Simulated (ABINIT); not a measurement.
# RbCl (Pm-3m): G0W0 in ABINIT against the wavefunction cutoff in GW, part 2 of 2

Wanted: the cheapest wavefunction cutoff in GW that holds the gap of RbCl (Pm-3m).

ABINIT 10.8.3; LDA and many-body steps on it, plane waves. Known limits of the many-body steps: not at the basis limit; no spin-orbit coupling; coarse k mesh.

So far. Step 2 (Screening, 2×2×2 mesh, 33 bands, screening to 106.1 eV): Local fields lower ε∞ by 14 %. On a Γ-centred mesh this coarse the value itself is usually too large, while a short band sum pulls it down. Step 5 (12 Ha): The gap on the mesh goes from 4.52 eV to 7.26 eV, a correction of +2.74 eV.

## 6. Screening, 2×2×2 mesh, 33 bands, screening to 106.1 eV

This step: RPA screening on LDA, plane waves, norm-conserving pseudopotentials.

Input file run.abi:

```
acell 3*1.0 Angstrom
rprim 
  3.935970510000 0.000000000000 0.000000000000
  0.000000000000 3.935970510000 0.000000000000
  0.000000000000 0.000000000000 3.935970510000
ntypat 2
znucl 37 17
natom 2
typat 1 2
xred 
  0.000000000000 0.000000000000 0.000000000000
  0.500000000000 0.500000000000 0.500000000000
pp_dirpath "pseudos"
pseudos "Rb.upf, Cl.upf"
ecut 24
ngkpt 2 2 2
nshiftk 1
shiftk 0 0 0
kptopt 1
chksymbreak 0
istwfk *1
occopt 1
irdwfk 1
optdriver 3
nband 33
ecuteps 3.9
inclvkb 2
awtr 1
symchi 1
ecutwfn 18
indata_prefix "in"
outdata_prefix "out"
tmpdata_prefix "tmp"
```

On the command line:

```sh
OMP_NUM_THREADS=1 mpirun -n 4 abinit run.abi > log
```

What it wrote:

```text
.Version 10.8.3 of ABINIT. v10.8.2 released Aug 2026.

 Symmetries : space group Pm -3 m (#221); Bravais cP (primitive cubic)
[... echo of the input left out ...]
== DATASET  1 ==================================================================
-   mpi_nproc: 4, omp_nthreads: 1 (-1 if OMP is not activated)

--- !DatasetInfo
iteration_state: {dtset: 1, }
dimensions: {natom: 2, nkpt: 4, mband: 33, nsppol: 1, nspinor: 1, nspden: 1, mpw: 1510, }
cutoff_energies: {ecut:  18.0, pawecutdg:  -1.0, }
[...]
--------------------------------------------------------------------------------
[... chi0 elements left out ...]
 For q-point:  0.000010 0.000020 0.000030
  dielectric constant =   3.1268
  dielectric constant without local fields =   3.6164

  Average fulfillment of the sum rule on Im[epsilon] for q-point    1 :     47.42  [%]
[... wings left out ...]
  q-point number  2        q = ( 0.500000, 0.000000, 0.000000) [r.l.u.]
--------------------------------------------------------------------------------
[... chi0 elements left out ...]
  Average fulfillment of the sum rule on Im[epsilon] for q-point    2 :     63.95  [%]

 [... 2 further q-points ...]
```

Elapsed: 2.1 s, on 4 MPI ranks of Arm Neoverse V2, shared host; peak memory 0.09 GiB.

Numbers from this step:

```yaml
eps_infinity_with_local_fields_on_this_mesh_along_the_program_s_q_direction: 3.127
the_same_without_local_fields: 3.616
plasma_frequency: 19.02 eV
plane_waves_in_the_screening_matrix: 147
```

## 7. 18 Ha

This step: G0W0 on LDA, plane waves, norm-conserving pseudopotentials.

Edit run.abi of step 6 so:

```diff
@@ -23,8 +23,17 @@
 irdwfk 1
-optdriver 3
+optdriver 4
 nband 33
+gwcalctyp 0
+ecutsigx 18
+symsigma 1
+nkptgw 2
+kptgw 
+  0.5000000000 0.5000000000 0.0000000000
+  0.0000000000 0.0000000000 0.0000000000
+bdgw 
+  6 10
+  6 11
 ecuteps 3.9
-inclvkb 2
-awtr 1
-symchi 1
+irdscr 1
+ppmodel 1
 ecutwfn 18
```

What it wrote:

```text
.Version 10.8.3 of ABINIT. v10.8.2 released Aug 2026.

 Symmetries : space group Pm -3 m (#221); Bravais cP (primitive cubic)
[... echo of the input left out ...]
== DATASET  1 ==================================================================
-   mpi_nproc: 4, omp_nthreads: 1 (-1 if OMP is not activated)

--- !DatasetInfo
iteration_state: {dtset: 1, }
dimensions: {natom: 2, nkpt: 4, mband: 33, nsppol: 1, nspinor: 1, nspden: 1, mpw: 1510, }
cutoff_energies: {ecut:  18.0, pawecutdg:  -1.0, }
[...]
Band     E0 <VxcDFT>   SigX SigC(E0)      Z dSigC/dE  Sig(E)    E-E0       E
[...]
10   5.467  -8.182  -3.334  -2.714   0.861  -0.161  -6.344   1.838   7.305
       11   5.467  -8.182  -3.334  -2.714   0.861  -0.161  -6.344   1.838   7.305

== END DATASET(S) ==============================================================
================================================================================

 -outvars: echo values of variables after computation  --------
           etotal      0.0000000000E+00
            nband          33
             nkpt           4
          spgroup         221
 [... the other variables as echoed above ...]

 Calculation completed.
```

Elapsed: 2.4 s, on 4 MPI ranks; peak memory 0.09 GiB; 9.1 s of CPU time.

Numbers from this step:

* G0W0 gap on the points computed: 7.262 eV
* starting gap on the mesh: 4.524 eV
* k of the valence top: 0.5, 0.5, 0
* k of the conduction bottom: 0, 0, 0
* least direct G0W0 gap on the computed points: 7.352 eV

Against the run before, the gap moves by −0.002 eV.

## 8. Screening, 2×2×2 mesh, 33 bands, screening to 106.1 eV

This step: RPA screening on LDA, plane waves, norm-conserving pseudopotentials.

Edit run.abi of step 7 so:

```diff
@@ -23,18 +23,8 @@
 irdwfk 1
-optdriver 4
+optdriver 3
 nband 33
-gwcalctyp 0
-ecutsigx 18
-symsigma 1
-nkptgw 2
-kptgw 
-  0.5000000000 0.5000000000 0.0000000000
-  0.0000000000 0.0000000000 0.0000000000
-bdgw 
-  6 10
-  6 11
 ecuteps 3.9
-irdscr 1
-ppmodel 1
-ecutwfn 18
+inclvkb 2
+awtr 1
+symchi 1
 indata_prefix "in"
```

What it wrote:

```text
.Version 10.8.3 of ABINIT. v10.8.2 released Aug 2026.

 Symmetries : space group Pm -3 m (#221); Bravais cP (primitive cubic)
[... echo of the input left out ...]
== DATASET  1 ==================================================================
-   mpi_nproc: 4, omp_nthreads: 1 (-1 if OMP is not activated)

--- !DatasetInfo
iteration_state: {dtset: 1, }
dimensions: {natom: 2, nkpt: 4, mband: 33, nsppol: 1, nspinor: 1, nspden: 1, mpw: 2360, }
cutoff_energies: {ecut:  24.0, pawecutdg:  -1.0, }
[...]
--------------------------------------------------------------------------------
[... chi0 elements left out ...]
 For q-point:  0.000010 0.000020 0.000030
  dielectric constant =   3.1266
  dielectric constant without local fields =   3.6157

  Average fulfillment of the sum rule on Im[epsilon] for q-point    1 :     47.42  [%]
[... wings left out ...]
  q-point number  2        q = ( 0.500000, 0.000000, 0.000000) [r.l.u.]
--------------------------------------------------------------------------------
[... chi0 elements left out ...]
  Average fulfillment of the sum rule on Im[epsilon] for q-point    2 :     63.95  [%]

 [... 2 further q-points ...]
```

It took 2.2 s on 4 MPI ranks; peak memory 0.09 GiB; 8.5 s of CPU time.

This step gave:

- ε∞ with local fields, on this mesh, along the program's q direction: 3.127
- the same without local fields: 3.616
- plasma frequency: 19.02 eV
- plane waves in the screening matrix: 147

## 9. 24 Ha

This step: G0W0 on LDA, plane waves, norm-conserving pseudopotentials.

Edit run.abi of step 8 so:

```diff
@@ -23,8 +23,17 @@
 irdwfk 1
-optdriver 3
+optdriver 4
 nband 33
+gwcalctyp 0
+ecutsigx 24
+symsigma 1
+nkptgw 2
+kptgw 
+  0.5000000000 0.5000000000 0.0000000000
+  0.0000000000 0.0000000000 0.0000000000
+bdgw 
+  6 10
+  6 11
 ecuteps 3.9
-inclvkb 2
-awtr 1
-symchi 1
+irdscr 1
+ppmodel 1
 indata_prefix "in"
```

What it wrote:

```text
.Version 10.8.3 of ABINIT. v10.8.2 released Aug 2026.

 Symmetries : space group Pm -3 m (#221); Bravais cP (primitive cubic)
[... echo of the input left out ...]
== DATASET  1 ==================================================================
-   mpi_nproc: 4, omp_nthreads: 1 (-1 if OMP is not activated)

--- !DatasetInfo
iteration_state: {dtset: 1, }
dimensions: {natom: 2, nkpt: 4, mband: 33, nsppol: 1, nspinor: 1, nspden: 1, mpw: 2360, }
cutoff_energies: {ecut:  24.0, pawecutdg:  -1.0, }
[...]
Band     E0 <VxcDFT>   SigX SigC(E0)      Z dSigC/dE  Sig(E)    E-E0       E
[...]
10   5.467  -8.181  -3.334  -2.714   0.861  -0.161  -6.344   1.838   7.305
       11   5.467  -8.181  -3.334  -2.714   0.861  -0.161  -6.344   1.838   7.305

== END DATASET(S) ==============================================================
================================================================================

 -outvars: echo values of variables after computation  --------
           etotal      0.0000000000E+00
            nband          33
             nkpt           4
          spgroup         221
 [... the other variables as echoed above ...]

 Calculation completed.
```

Wall time 2.5 s (4 MPI ranks); peak memory 0.11 GiB.

This step gave:

| Property | Result |
| --- | --- |
| G0W0 gap on the points computed | 7.261 eV |
| starting gap on the mesh | 4.524 eV |
| k of the valence top | 0.5, 0.5, 0 |
| k of the conduction bottom | 0, 0, 0 |
| least direct G0W0 gap on the computed points | 7.352 eV |

Against the run before, the gap moves by −0.001 eV.

## 10. Side by side

Times are wall times on 4 MPI ranks of Arm Neoverse V2, shared host, good to a factor of about two. A run's time includes the screening step that it read.

| run | mesh | bands | screening cutoff (eV) | DFT gap (eV) | gap on the mesh (eV) | direct (eV) | ε∞ used | time |
| --- | --- | --- | --- | --- | --- | --- | --- | --- |
| 7.2 Ha | 2×2×2 | 33 | 106.1 | 4.524 | 7.205 | 7.296 | 3.15 | 4 s |
| 12 Ha | 2×2×2 | 33 | 106.1 | 4.524 | 7.264 | 7.355 | 3.13 | 4.2 s |
| 18 Ha | 2×2×2 | 33 | 106.1 | 4.524 | 7.262 | 7.352 | 3.13 | 4.5 s |
| 24 Ha | 2×2×2 | 33 | 106.1 | 4.524 | 7.261 | 7.352 | 3.13 | 4.7 s |

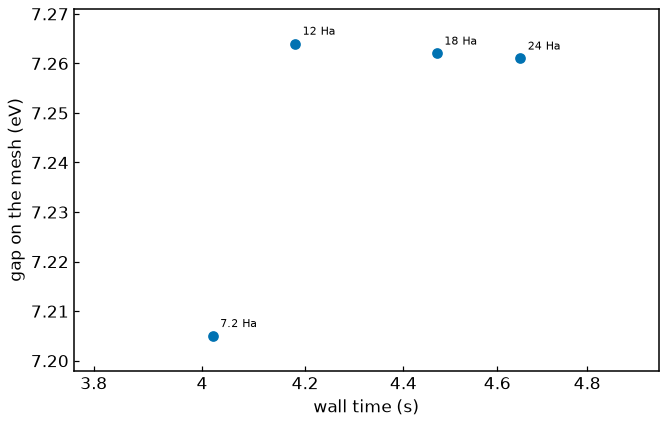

Result against wall time.

## 11. Results

| Quantity | Value |
| --- | --- |
| 7.2 Ha | 7.205 eV |
| 12 Ha | 7.264 eV |
| 18 Ha | 7.262 eV |
| 24 Ha | 7.261 eV |
| known limits | not at the basis limit; no spin-orbit coupling; coarse k mesh |

The setting moved: wavefunction cutoff in GW. From 7.2 Ha to 24 Ha the gap moves by +0.06 eV. It holds to 0.03 eV from 12 Ha on. Bands and screening cutoff are coupled, so a series along one setting does not show full convergence. The exchange cutoff follows the wavefunction cutoff here. Bands and cutoff are finite, so the gap is not at the basis limit. The miss can reach some tenths of an eV and take either sign; the mesh is an error of its own. In the G0W0 runs levels were corrected at 2 k points alone, so a gap called «on the mesh» is the least over those, and an edge elsewhere would be missed. The 2×2×2 mesh is coarse for this cell, which bears on the long-range parts of exchange and screening. The many-body steps are scalar-relativistic: spin-orbit coupling is not in them.

[Paths, hosts, dates, memory and timing lines, banners, echoed tables and standing remarks are left out of the program output.]

[Logs are printed without paths, hosts, clocks, repeated set-up lines and the standing remarks that a program may print on its own settings, such as how far it seeks lower states.]

[Runs of the session that timed out or met a known fault of the program may be left out.]

[Hosts, paths, dates, database ids (printed as entryN), source tags and the programs' standing remarks are cut or masked in the printed files.]

[G0W0 gaps are taken among the corrected bands and points alone; a level outside them can change the order at an edge.]

[Where the unnamed code stands beside ABINIT at settings called matched, ABINIT's density can come from a denser mesh and the files from another edition; pairs whose starting gaps differed by over 0.03 eV were left out, so agreement reads better than it is.]
